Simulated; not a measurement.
Single-point calculation of CH2NS

- system: CH2NS, multiplicity 2
- method: UKS PBE0-D4/def2-TZVPP

The geometry comes from this level: PBE0-D4/def2-TZVP.

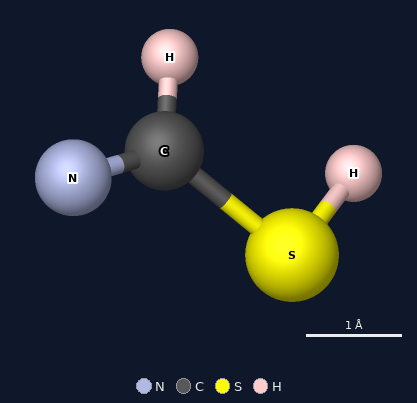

The structure (ball-and-stick view, seen at a tilt). Bond lengths as drawn: C–H 1.10 Å, C–N 1.24 Å, C–S 1.77 Å and H–S 1.34 Å.

## Key numbers

| quantity | value |
| --- | --- |
| outcome | converged |
| total energy | −13387.4509 eV |
| mean-field energy | −13387.3862 eV |
| dispersion energy | −0.0647 eV |
| ⟨S²⟩ | 0.763 |
| SCF solution under orbital rotations | stable |
| HOMO (either spin) | −7.60 eV |
| LUMO (either spin) | −2.88 eV |
| hardware | 2 threads of Intel Xeon @ 2.50GHz, 180 GiB of memory available, shared host |
| wall time | 5.5 s (CPU time 8.7 s) |
| peak memory | 0.24 GiB |

## Input
```yaml
crystal:
  periodic: [false, false, false]
  atoms:
    - {symbol: N, position_ang: [1.290591, -0.484584, 0.980839]}
    - {symbol: C, position_ang: [0.383871, 0.059646, 0.333100]}
    - {symbol: S, position_ang: [-0.713400, -0.799114, -0.758930]}
    - {symbol: H, position_ang: [-1.404368, 0.294286, -1.114528]}
    - {symbol: H, position_ang: [0.217185, 1.140871, 0.413273]}
basis:
  gaussian: {orbitals: def2-TZVPP}
magnetization: {spin_polarized: true, initial_magnetization: 1}
hamiltonian: {xc: pbe0, dispersion: d4}
output: {orbitals: {seedname: orbitals}}
```

Launched with:
```bash
dft run in.yaml --threads 2 --pin off --events-out ev --progress --plain --max-ram 4352MiB
```

## The program's output
```
Functional definition: PBE0
  name "PBE0"
  cite "Adamo & Barone, J. Chem. Phys. 110, 6158 (1999) doi:10.1063/1.478522"
  cite "Perdew, Burke & Ernzerhof, Phys. Rev. Lett. 77, 3865 (1996) doi:10.1103/PhysRevLett.77.3865"
  parent pbe
  parameter a = 0.25
  parameter kappa = 0.804
  parameter beta = 0.06672455060314922
  exchange = (1 - a)*pbe_x(kappa = kappa, mu = beta*pi^2/3) + a*exact_x
  correlation = pbe_c(beta = beta)
768 factors; their error is unknown
mean field evaluation 1: about -13373.8023 eV, gradient 4.7e1 eV
mean field evaluation 2: about -13226.8344 eV, gradient 1.3e2 eV
mean field evaluation 4: about -13386.6485 eV, gradient 1.3e1 eV
mean field evaluation 8: about -13387.3706 eV, gradient 1.3e-1 eV
mean field evaluation 16: about -13387.3862 eV, gradient 4.4e-3 eV
mean field -13387.38618978 eV, -491.9773681781 hartree, gradient 5.1e-5 eV, S^2 0.762700; 0 other end points of the search recorded, 0 dependent functions left out
reference -13387.38621074 eV, -491.9773689484 hartree; 16, 15 occupied and 116, 117 virtual orbitals, 768 factors
Total energy: -13387.45091392 eV, -491.9797467465 hartree
```

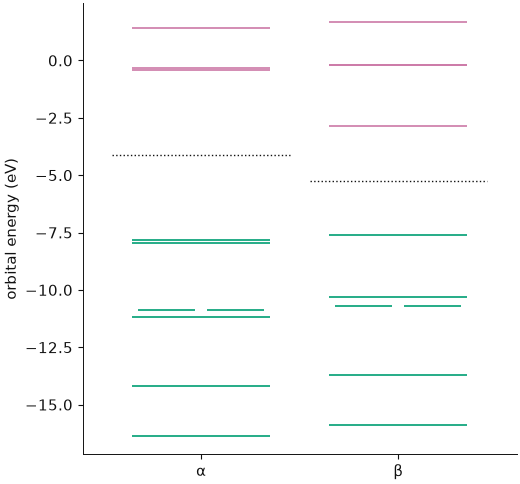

Orbital energies near the frontier for α and β spins; the dotted line parts filled from empty levels, and levels within 0.02 eV of each other stand side by side. α: highest filled −7.83 eV, lowest empty −0.42 eV, 7.41 eV apart; β: highest filled −7.60 eV, lowest empty −2.88 eV, 4.72 eV apart.
